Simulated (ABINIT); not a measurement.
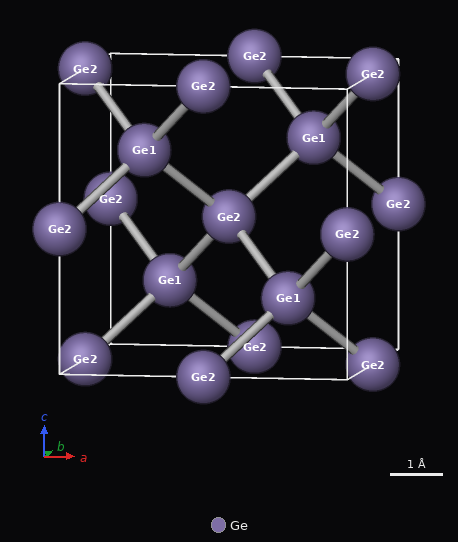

Fig. 1: The input geometry (ball-and-stick view of the cell 4 times as large as that of the calculation, set on its symmetry axes, seen slightly off an axis; atoms are numbered from 1 in the order of the input). An atom can appear more than once, as a periodic image.

Run report: Ge, geometry relaxation (part 1 of 2)

The run: geometry relaxation of Ge (Fd-3m, 2 atoms in the cell). Method and program: Kohn-Sham DFT of a periodic cell, PBEsol, PseudoDojo NC SR PBEsol v0.4.1 standard, no spin polarisation (ABINIT 10.8.3).

The structure derives from an entry of the Crystallography Open Database.

The input
```
# Pseudopotentials
pp_dirpath "./"
pseudos "Ge.upf"

# Structure
acell 3*1.0
rprim
     0.0000000000     5.3458651312     5.3458651312
     5.3458651312     0.0000000000     5.3458651312
     5.3458651312     5.3458651312     0.0000000000
ntypat 1
znucl 32
natom 2
typat 1 1
chkprim 0
chksymtnons 0
tolsym 1.0e-6
xred
            3/4            3/4            3/4
            1/2            1/2            1/2

# Plane-wave basis
ecut 1061.244064 eV
ecutsm 0.5

# k points
kptopt 1
ngkpt 6 6 6
nshiftk 1
shiftk 0.0 0.0 0.0

# Exchange and correlation
ixc -116133

# Bands and occupations
nband 18
occopt 3
tsmear 0.05 eV

# SCF cycle
nstep 80
tolvrs 1.0e-12

# Output
iomode 3
prteig 0
prtebands 0
prtwf 0
prtden 0

# Relaxation
ionmov 2
optcell 2
ntime 50
tolmxf 2.0e-5
dilatmx 1.08
```

Machine: 4 threads of AMD EPYC (Zen 3), 64 GiB of memory available, shared host.

Run as:
```bash
mpirun --bind-to none -np 4 abinit run.abi > log 2>&1
```

The program's output
```
.Version 10.8.3 of ABINIT
 Symmetries : space group Fd -3 m (#227); Bravais cF (face-center cubic)
================================================================================
 Values of the parameters that define the memory need of the present run
     intxc =       0    ionmov =       2      iscf =       7    lmnmax =       6
     lnmax =       6     mgfft =      48  mpssoang =       3    mqgrid =    3001
     natom =       2  nloc_mem =       1    nspden =       1   nspinor =       1
    nsppol =       1      nsym =      48    n1xccc =    2501    ntypat =       1
    occopt =       3   xclevel =       2
       mpw =        4500          nfft =      110592          nkpt =          16
================================================================================
================================================================================

--------------------------------------------------------------------------------
------------- Echo of variables that govern the present computation ------------
--------------------------------------------------------------------------------
 -outvars: echo values of preprocessed input variables --------
            acell      1.0000000000E+00  1.0000000000E+00  1.0000000000E+00 Bohr
              amu      7.26100000E+01
          chkprim           0
      chksymtnons           0
          dilatmx      1.08000000E+00
             ecut      3.90000000E+01 Hartree
           ecutsm      5.00000000E-01 Hartree
           ionmov           2
              ixc     -116133
         kptrlatt        6    0    0      0    6    0      0    0    6
          kptrlen      4.53611698E+01
            natom           2
            nband          18
            ngfft          48      48      48
             nkpt          16
            nstep          80
             nsym          48
            ntime          50
           ntypat           1
           occopt           3
          optcell           2
           prtden           0
        prtebands           0
           prteig           0
            prtwf           0
            rprim      0.0000000000E+00  5.3458651312E+00  5.3458651312E+00
                       5.3458651312E+00  0.0000000000E+00  5.3458651312E+00
                       5.3458651312E+00  5.3458651312E+00  0.0000000000E+00
          spgroup         227
           tolmxf      2.00000000E-05
           tolsym      1.00000000E-06
           tolvrs      1.00000000E-12
           tsmear      1.83746611E-03 Hartree
            typat      1  1
           xangst      4.2433649971E+00  4.2433649971E+00  4.2433649971E+00
                       2.8289099981E+00  2.8289099981E+00  2.8289099981E+00
            xcart      8.0187976968E+00  8.0187976968E+00  8.0187976968E+00
                       5.3458651312E+00  5.3458651312E+00  5.3458651312E+00
             xred      7.5000000000E-01  7.5000000000E-01  7.5000000000E-01
                       5.0000000000E-01  5.0000000000E-01  5.0000000000E-01
            znucl       32.00000

================================================================================

 chkinp: Checking input parameters for consistency.

================================================================================
== DATASET  1 ==================================================================

--- !DatasetInfo
iteration_state: {dtset: 1, }
dimensions: {natom: 2, nkpt: 16, mband: 18, nsppol: 1, nspinor: 1, nspden: 1, mpw: 4500, }
cutoff_energies: {ecut:  39.0, pawecutdg:  -1.0, }
electrons: {nelect:   2.80000000E+01, charge:   0.00000000E+00, occopt:   3.00000000E+00, tsmear:   1.83746611E-03, }
meta: {optdriver: 0, ionmov: 2, optcell: 2, iscf: 7, paral_kgb: 0, }
...

 Real(R)+Recip(G) space primitive vectors, cartesian coordinates (Bohr,Bohr^-1):
 R(1)=  0.0000000  5.3458651  5.3458651  G(1)= -0.0935302  0.0935302  0.0935302
 R(2)=  5.3458651  0.0000000  5.3458651  G(2)=  0.0935302 -0.0935302  0.0935302
 R(3)=  5.3458651  5.3458651  0.0000000  G(3)=  0.0935302  0.0935302 -0.0935302
 Unit cell volume ucvol=  3.0555120E+02 bohr^3
 Angles (23,13,12)=  6.00000000E+01  6.00000000E+01  6.00000000E+01 degrees

 getcut: wavevector=  0.0000  0.0000  0.0000  ngfft=  48  48  48
         ecut(hartree)=     45.490   => boxcut(ratio)=   2.09116

--- Pseudopotential description ------------------------------------------------
- pspini: atom type   1  psp file is ./Ge.upf
  32.00000  14.00000  180301                  znucl, zion, pspdat
12 -116133 2 -1 1560                          pspcod,pspxc,lmax,lloc,mmax
     nproj     2     2     2

   1.72858076E+03                                ecore*ucvol(ha*bohr**3)
--------------------------------------------------------------------------------

================================================================================

=== [ionmov= 2] Broyden-Fletcher-Goldfarb-Shanno method (forces)
================================================================================

--- Iteration: ( 1/50) Internal Cycle: (1/1)
--------------------------------------------------------------------------------

---SELF-CONSISTENT-FIELD CONVERGENCE--------------------------------------------

--- !BeginCycle
iteration_state: {dtset: 1, itime: 1, icycle: 1, }
solver: {iscf: 7, nstep: 80, nline: 4, wfoptalg: 0, }
tolerances: {tolvrs: 1.00E-12, }
...

     iter   Etot(hartree)      deltaE(h)  residm     vres2
 ETOT  1  -176.69822419032    -1.767E+02 8.931E-01 1.391E+02
 ETOT  2  -178.37469526940    -1.676E+00 3.071E-02 2.197E+02
 ETOT  3  -178.39652412025    -2.183E-02 1.501E-02 4.786E+01
 ETOT  4  -178.40020895315    -3.685E-03 8.908E-04 1.417E+01
 ETOT  5  -178.40172952463    -1.521E-03 3.942E-04 3.795E-03
 ETOT  6  -178.40173015348    -6.289E-07 8.458E-05 1.118E-03
 ETOT  7  -178.40173025682    -1.033E-07 1.140E-05 1.233E-05
 ETOT  8  -178.40173025802    -1.203E-09 7.414E-06 9.515E-07
 ETOT  9  -178.40173025813    -1.039E-10 1.031E-06 3.492E-09
 ETOT 10  -178.40173025813    -1.990E-13 6.453E-07 8.978E-13

 At SCF step   10       vres2   =  8.98E-13 < tolvrs=  1.00E-12 =>converged.

 Cartesian components of stress tensor (hartree/bohr^3)
  sigma(1 1)= -2.50828535E-05  sigma(3 2)=  0.00000000E+00
  sigma(2 2)= -2.50828535E-05  sigma(3 1)=  0.00000000E+00
  sigma(3 3)= -2.50828535E-05  sigma(2 1)=  0.00000000E+00

--- !ResultsGS
iteration_state: {dtset: 1, itime: 1, icycle: 1, }
comment   : Summary of ground state results
lattice_vectors:
- [  0.0000000,   5.3458651,   5.3458651, ]
- [  5.3458651,   0.0000000,   5.3458651, ]
- [  5.3458651,   5.3458651,   0.0000000, ]
lattice_lengths: [   7.56019,    7.56019,    7.56019, ]
lattice_angles: [ 60.000,  60.000,  60.000, ] # degrees, (23, 13, 12)
lattice_volume:   3.0555120E+02
convergence: {deltae: -1.990E-13, res2:  8.978E-13, residm:  6.453E-07, diffor: null, }
etotal    :  -1.78401730E+02
entropy   :   0.00000000E+00
fermie    :   1.45012375E-01
cartesian_stress_tensor: # hartree/bohr^3
- [ -2.50828535E-05,   0.00000000E+00,   0.00000000E+00, ]
- [  0.00000000E+00,  -2.50828535E-05,   0.00000000E+00, ]
- [  0.00000000E+00,   0.00000000E+00,  -2.50828535E-05, ]
pressure_GPa:   7.3796E-01
xred      :
- [  7.5000E-01,   7.5000E-01,   7.5000E-01, Ge]
- [  5.0000E-01,   5.0000E-01,   5.0000E-01, Ge]
cartesian_forces: # hartree/bohr
- [  8.05899934E-28,  -2.01474984E-28,  -4.02949967E-28, ]
- [ -8.05899934E-28,   2.01474984E-28,   4.02949967E-28, ]
force_length_stats: {min:   9.23274363E-28, max:   9.23274363E-28, mean:   9.23274363E-28, }
...

 Integrated electronic density in atomic spheres:
 ------------------------------------------------
 Atom  Sphere_radius  Integrated_density
    1        2.00000         11.55947938
    2        2.00000         11.55947938

---OUTPUT-----------------------------------------------------------------------

 Cartesian coordinates (xcart) [bohr]
  8.01879769680000E+00  8.01879769680000E+00  8.01879769680000E+00
  5.34586513120000E+00  5.34586513120000E+00  5.34586513120000E+00
 Reduced coordinates (xred)
  7.50000000000000E-01  7.50000000000000E-01  7.50000000000000E-01
  5.00000000000000E-01  5.00000000000000E-01  5.00000000000000E-01
 Cartesian forces (fcart) [Ha/bohr]; max,rms= 8.05900E-28 5.33053E-28 (free atoms)
  8.05899934119726E-28 -2.01474983529931E-28 -4.02949967059863E-28
 -8.05899934119726E-28  2.01474983529931E-28  4.02949967059863E-28
 Gradient of E wrt nuclear positions in reduced coordinates (gred)
  3.23117426778526E-27 -2.15411617852351E-27 -3.23117426778526E-27
 -3.23117426778526E-27  2.15411617852351E-27  3.23117426778526E-27
 Scale of Primitive Cell (acell) [bohr]
  1.00000000000000E+00  1.00000000000000E+00  1.00000000000000E+00
 Real space primitive translations (rprimd) [bohr]
  0.00000000000000E+00  5.34586513120000E+00  5.34586513120000E+00
  5.34586513120000E+00  0.00000000000000E+00  5.34586513120000E+00
  5.34586513120000E+00  5.34586513120000E+00  0.00000000000000E+00
 Unitary Cell Volume (ucvol) [Bohr^3]=  3.05551196983437E+02
 Angles (23,13,12)= [degrees]
  6.00000000000000E+01  6.00000000000000E+01  6.00000000000000E+01
 Lengths [Bohr]
  7.56019497116047E+00  7.56019497116047E+00  7.56019497116047E+00
 Stress tensor in cartesian coordinates (strten) [Ha/bohr^3]
 -2.50828535315224E-05  0.00000000000000E+00  0.00000000000000E+00
  0.00000000000000E+00 -2.50828535315224E-05  0.00000000000000E+00
  0.00000000000000E+00  0.00000000000000E+00 -2.50828535315155E-05
 Total energy (etotal) [Ha]= -1.78401730258127E+02

--- Iteration: ( 2/50) Internal Cycle: (1/1)
--------------------------------------------------------------------------------

---SELF-CONSISTENT-FIELD CONVERGENCE--------------------------------------------

--- !BeginCycle
iteration_state: {dtset: 1, itime: 2, icycle: 1, }
solver: {iscf: 7, nstep: 80, nline: 4, wfoptalg: 0, }
tolerances: {tolvrs: 1.00E-12, }
...

     iter   Etot(hartree)      deltaE(h)  residm     vres2
 ETOT  1  -178.40161118521    -1.784E+02 1.067E-06 2.030E+00
 ETOT  2  -178.40173976166    -1.286E-04 5.746E-07 7.020E-02
 ETOT  3  -178.40174511089    -5.349E-06 5.212E-07 1.393E-02
 ETOT  4  -178.40174587737    -7.665E-07 4.533E-07 3.433E-04
 ETOT  5  -178.40174589811    -2.074E-08 5.278E-09 2.622E-06
 ETOT  6  -178.40174589821    -9.248E-11 3.076E-09 1.331E-08
 ETOT  7  -178.40174589821    -2.217E-12 5.202E-11 1.519E-10
 ETOT  8  -178.40174589821    -6.565E-12 3.011E-11 1.063E-12
 ETOT  9  -178.40174589821     7.390E-13 5.307E-13 3.134E-15

 At SCF step    9       vres2   =  3.13E-15 < tolvrs=  1.00E-12 =>converged.

 Cartesian components of stress tensor (hartree/bohr^3)
  sigma(1 1)= -2.02846512E-05  sigma(3 2)=  0.00000000E+00
  sigma(2 2)= -2.02846512E-05  sigma(3 1)=  0.00000000E+00
  sigma(3 3)= -2.02846512E-05  sigma(2 1)=  0.00000000E+00

--- !ResultsGS
iteration_state: {dtset: 1, itime: 2, icycle: 1, }
comment   : Summary of ground state results
lattice_vectors:
- [  0.0000000,   5.3498878,   5.3498878, ]
- [  5.3498878,   0.0000000,   5.3498878, ]
- [  5.3498878,   5.3498878,   0.0000000, ]
lattice_lengths: [   7.56588,    7.56588,    7.56588, ]
lattice_angles: [ 60.000,  60.000,  60.000, ] # degrees, (23, 13, 12)
lattice_volume:   3.0624148E+02
convergence: {deltae:  7.390E-13, res2:  3.134E-15, residm:  5.307E-13, diffor: null, }
etotal    :  -1.78401746E+02
entropy   :   0.00000000E+00
fermie    :   1.44094566E-01
cartesian_stress_tensor: # hartree/bohr^3
- [ -2.02846512E-05,   0.00000000E+00,   0.00000000E+00, ]
- [  0.00000000E+00,  -2.02846512E-05,   0.00000000E+00, ]
- [  0.00000000E+00,   0.00000000E+00,  -2.02846512E-05, ]
pressure_GPa:   5.9680E-01
xred      :
- [  7.5000E-01,   7.5000E-01,   7.5000E-01, Ge]
- [  5.0000E-01,   5.0000E-01,   5.0000E-01, Ge]
cartesian_forces: # hartree/bohr
- [ -2.01323491E-28,  -2.01323491E-28,   6.03970472E-28, ]
- [  2.01323491E-28,   2.01323491E-28,  -6.03970472E-28, ]
force_length_stats: {min:   6.67714479E-28, max:   6.67714479E-28, mean:   6.67714479E-28, }
...

 Integrated electronic density in atomic spheres:
 ------------------------------------------------
 Atom  Sphere_radius  Integrated_density
    1        2.00000         11.54761242
    2        2.00000         11.54761242

---OUTPUT-----------------------------------------------------------------------
```
